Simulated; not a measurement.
**Two runs on NaCl**

System: NaCl (2 atoms in the cell).
Method of run 1: DFT LDA, scalar-relativistic, plane waves, PAW, no spin polarisation.

The structure derives from a Materials Project entry. Text and figures count atoms from 1; the logs count them from 0 in places.

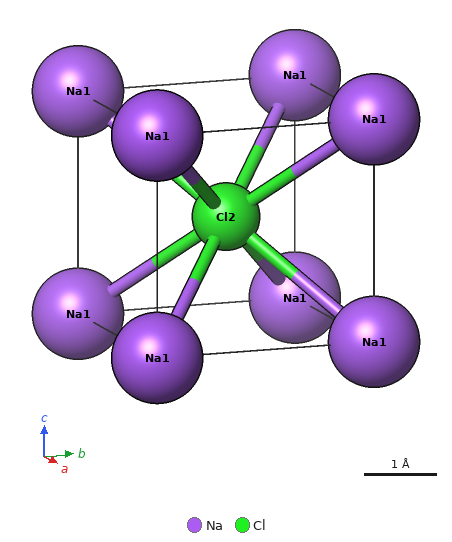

**Figure 1.** The structure (ball-and-stick view of the cell of the calculation, seen slightly off an axis; atoms are numbered from 1 in the order of the input).

## The input, run 1
```yaml
crystal:
  lattice:
    - [3.2464587845, 0.0, 0.0]
    - [0.0, 3.2464587845, 0.0]
    - [0.0, 0.0, 3.1948400898]
  atoms:
    - { symbol: Na, position: [0.0, 0.0, 0.0] }
    - { symbol: Cl, position: [0.5, 0.5, 0.5] }
basis:
  ecutwfc: 340.0
kpoints:
  mp_grid: { grid: [8, 8, 8] }
hamiltonian:
  xc: lda
scf:
  occupations: { method: gaussian, width: 0.05 }
output:
  forces: true
  stress: true
  eigenvalues: true
```

Launched with:
```bash
dft run input.yaml --threads 1 --pin off --max-ram 2048MiB --backend cpu --events-out ev --progress --plain --runs-dir out
```

Hardware: 1 thread of Arm Neoverse V2, 24 GiB of memory available, shared host.

## Output, shortened to warnings, some set-up lines, iterations and results (run 1)
```
Warning: basis.ecutwfc = 340 eV is below the records' recommended 420 eV, and the density's cutoff is lower with it unless basis.ecutrho_ratio is high enough to keep the records' density cutoff: compare with a run at a higher cutoff
Basis set: ecut = 340 eV, 461 PW (Γ)
Symmetry: 16 space group operations
k-points: 75 of 512
Initial density: superposition of atomic densities (neutral atoms: chi_scale 0, normalization atom), corrected by the library's trained network
[...]
SCF iter   1: F=—  HF=-2513.988769 eV  |F-HF|=—  |Δ(HF+E_count)|=         —  Δρ=9.00e-3  dr2=1.77e-2  ethr=1.77e-3  ⟨swp⟩=7.3  Hψ=5347  notcnv=0
SCF iter   2: F=—  HF=-2513.979156 eV  |F-HF|=—  |Δ(HF+E_count)|=   9.61e-3  Δρ=2.90e-3  dr2=1.69e-3  ethr=1.11e-4  ⟨swp⟩=2.3  Hψ=2317  notcnv=0
SCF iter   3: F=—  HF=-2513.978608 eV  |F-HF|=—  |Δ(HF+E_count)|=   5.48e-4  Δρ=7.63e-4  dr2=8.87e-5  ethr=1.06e-5  ⟨swp⟩=2.0  Hψ=1495  notcnv=0
SCF iter   4: F=—  HF=-2513.978587 eV  |F-HF|=—  |Δ(HF+E_count)|=   2.14e-5  Δρ=1.78e-4  dr2=1.51e-5  ethr=5.55e-7  ⟨swp⟩=2.0  Hψ=1200  notcnv=0
SCF iter   5: F=—  HF=-2513.978581 eV  |F-HF|=—  |Δ(HF+E_count)|=   5.79e-6  Δρ=2.49e-5  dr2=2.37e-7  ethr=9.43e-8  ⟨swp⟩=2.1  Hψ=1136  notcnv=0
SCF iter   6: F=-2513.978581 eV  HF=-2513.978581 eV  |F-HF|=4.22e-8  |Δ(HF+E_count)|=   2.74e-8  Δρ=1.08e-5  dr2=5.24e-8  ethr=6.25e-10  ⟨swp⟩=5.0  Hψ=3916  notcnv=0
SCF 1 converged in 6 iterations: F = -2513.978581 eV  dr2 = 5.24e-8
SCF converged after 6 iterations
Free energy (F): -2513.978581 eV
Harris-Foulkes:  -2513.978581 eV  (|F-HF|=4.22e-8)
Internal energy: -2513.978581 eV  (E = F + TS)
E sigma→0 (E₀):  -2513.978581 eV
Fermi energy:    6.954019 eV
--- Per-component energies (eV) ---
  E_band       = -196.415019
  E_kinetic    = 285.527330
  E_local      = -1349.603577  (includes V_loc(G=0)·N_el)
  E_nonlocal   = 147.008410
  E_hartree    = 466.451126
  E_xc         = -146.029675
  E_vxc        = -173.666135  (∫ρ·V_xc dr)
  E_paw        = -869.986113  (= ΣΔE_a)
  E_vpaw       = -38.581390  (= ΣTr[D̂ρ^β])
  E_aug_tail   = 0.000262  (compensation charges beyond the density's cutoff)
  E_ewald      = -1047.677725
  E_core_change = 0.331382  (= ΣΔE_core)
  E_smearing   = -0.000000  (= −TS)
  E_closure    = 0.000000  (closes the sum)
  Σ components = -2513.978581   (vs F -2513.978581, Δ=0.00e0)
--- Forces (eV/Å), atoms counted from 1 ---
  atom   1  Na     0.00000000     0.00000000     0.00000000
  atom   2  Cl     0.00000000    -0.00000000    -0.00000000
  max |Σ_I F_I| component: 8.68e-30 eV/Å
--- Stress (GPa, compression-positive) ---
        5.346675       0.000000       0.000000
        0.000000       5.346675       0.000000
        0.000000       0.000000       7.254613
  P = ⅓ Tr σ = 5.9827 GPa (59.827 kbar)
```

For run 2 the input was changed thus:
```diff
-    - [3.2464587845, 0.0, 0.0]
-    - [0.0, 3.2464587845, 0.0]
-    - [0.0, 0.0, 3.1948400898]
+    - [3.3603524178, 0.0, 0.0]
+    - [0.0, 3.3603524178, 0.0]
+    - [0.0, 0.0, 3.4698999067]
```

Predict how the results change.

With the same functional and potentials, run 2 lies 33.9 meV per atom lower. The gap on the mesh goes from 4.47 to 3.82 eV. The pressure goes from 5.98 to −0.78 GPa. The volume per atom goes from 16.84 to 19.59 Å³. The number of SCF iterations is the same. The plane waves at Γ go from 461 to 563.

## Output, shortened to warnings, some set-up lines, iterations and results (run 2)
```
Warning: basis.ecutwfc = 340 eV is below the records' recommended 420 eV, and the density's cutoff is lower with it unless basis.ecutrho_ratio is high enough to keep the records' density cutoff: compare with a run at a higher cutoff
Basis set: ecut = 340 eV, 563 PW (Γ)
Symmetry: 16 space group operations
k-points: 75 of 512
Initial density: superposition of atomic densities (neutral atoms: chi_scale 0, normalization atom), corrected by the library's trained network
[...]
SCF iter   1: F=—  HF=-2514.057442 eV  |F-HF|=—  |Δ(HF+E_count)|=         —  Δρ=7.98e-3  dr2=1.69e-2  ethr=1.77e-3  ⟨swp⟩=6.0  Hψ=5269  notcnv=0
SCF iter   2: F=—  HF=-2514.047235 eV  |F-HF|=—  |Δ(HF+E_count)|=   1.02e-2  Δρ=2.74e-3  dr2=2.24e-3  ethr=1.06e-4  ⟨swp⟩=2.0  Hψ=2310  notcnv=0
SCF iter   3: F=—  HF=-2514.046531 eV  |F-HF|=—  |Δ(HF+E_count)|=   7.04e-4  Δρ=8.64e-4  dr2=2.14e-4  ethr=1.40e-5  ⟨swp⟩=2.1  Hψ=1117  notcnv=0
SCF iter   4: F=—  HF=-2514.046459 eV  |F-HF|=—  |Δ(HF+E_count)|=   7.18e-5  Δρ=2.33e-4  dr2=2.89e-5  ethr=1.34e-6  ⟨swp⟩=2.0  Hψ=1200  notcnv=0
SCF iter   5: F=—  HF=-2514.046451 eV  |F-HF|=—  |Δ(HF+E_count)|=   8.38e-6  Δρ=4.07e-5  dr2=9.40e-7  ethr=1.81e-7  ⟨swp⟩=1.9  Hψ=1041  notcnv=0
SCF iter   6: F=-2514.046451 eV  HF=-2514.046451 eV  |F-HF|=4.58e-8  |Δ(HF+E_count)|=   2.48e-7  Δρ=9.80e-6  dr2=5.38e-8  ethr=6.25e-10  ⟨swp⟩=5.3  Hψ=4035  notcnv=0
SCF 1 converged in 6 iterations: F = -2514.046451 eV  dr2 = 5.38e-8
SCF converged after 6 iterations
Free energy (F): -2514.046451 eV
Harris-Foulkes:  -2514.046451 eV  (|F-HF|=4.58e-8)
Internal energy: -2514.046451 eV  (E = F + TS)
E sigma→0 (E₀):  -2514.046451 eV
Fermi energy:    4.958612 eV
--- Per-component energies (eV) ---
  E_band       = -219.371634
  E_kinetic    = 283.161035
  E_local      = -1428.254838  (includes V_loc(G=0)·N_el)
  E_nonlocal   = 146.671172
  E_hartree    = 494.959033
  E_xc         = -144.912667
  E_vxc        = -172.209882  (∫ρ·V_xc dr)
  E_paw        = -869.951638  (= ΣΔE_a)
  E_vpaw       = -38.657542  (= ΣTr[D̂ρ^β])
  E_aug_tail   = 0.000281  (compensation charges beyond the density's cutoff)
  E_ewald      = -996.050210
  E_core_change = 0.331382  (= ΣΔE_core)
  E_smearing   = -0.000000  (= −TS)
  E_closure    = -0.000000  (closes the sum)
  Σ components = -2514.046451   (vs F -2514.046451, Δ=0.00e0)
--- Forces (eV/Å), atoms counted from 1 ---
  atom   1  Na     0.00000000     0.00000000     0.00000000
  atom   2  Cl     0.00000000     0.00000000     0.00000000
  max |Σ_I F_I| component: 3.16e-30 eV/Å
--- Stress (GPa, compression-positive) ---
        0.125775       0.000000       0.000000
        0.000000       0.125775       0.000000
        0.000000       0.000000      -2.600071
  P = ⅓ Tr σ = -0.7828 GPa (-7.828 kbar)
```

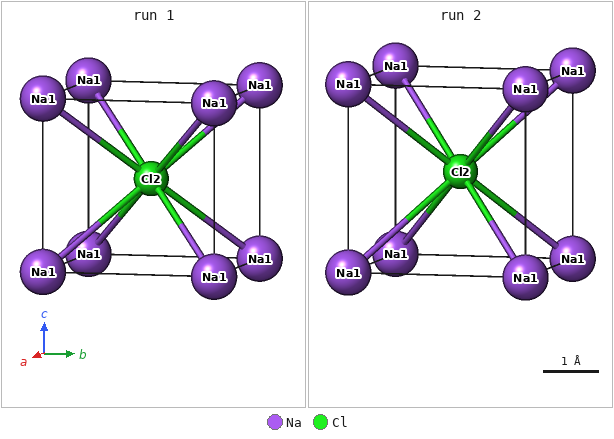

**Figure 2.** The two input geometries at one scale (ball-and-stick view of the cell of the calculation, seen slightly off an axis). The atoms keep their places relative to the cell (all moves are under 0.005 Å). The drawn cell changes as follows: a = b 3.246 → 3.360 Å (+3.5 %), c 3.195 → 3.470 Å (+8.6 %); the volume changes by +16.4 %. Among the contacts that change: Na1–Cl2 2.797 → 2.942 Å.

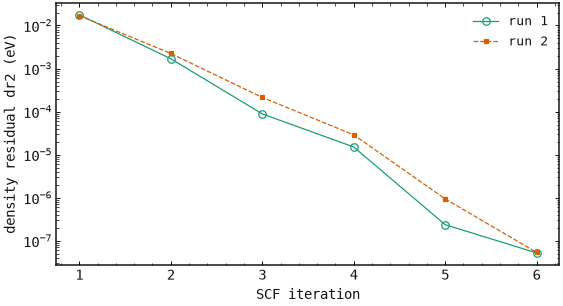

**Figure 3.** Convergence of the two runs: density residual dr2 against the SCF iteration. Run 1 takes 6 iterations in all, and run 2 takes 6.

## The two runs side by side

```csv
quantity,run 1,run 2
outcome,converged,converged
free energy per atom (eV),−1256.9893,−1257.0232
gap on the mesh (eV),4.47,3.82
pressure (GPa),5.98,−0.78
volume per atom (Å³),16.84,19.59
largest force (eV/Å),0.000,0.000
SCF iterations,6,6
irreducible k-points,75,75
plane waves at Γ,461,563
wall time (shared host),1 s,1.2 s
```

For both runs: Warnings: the cutoff is below the recommended one.
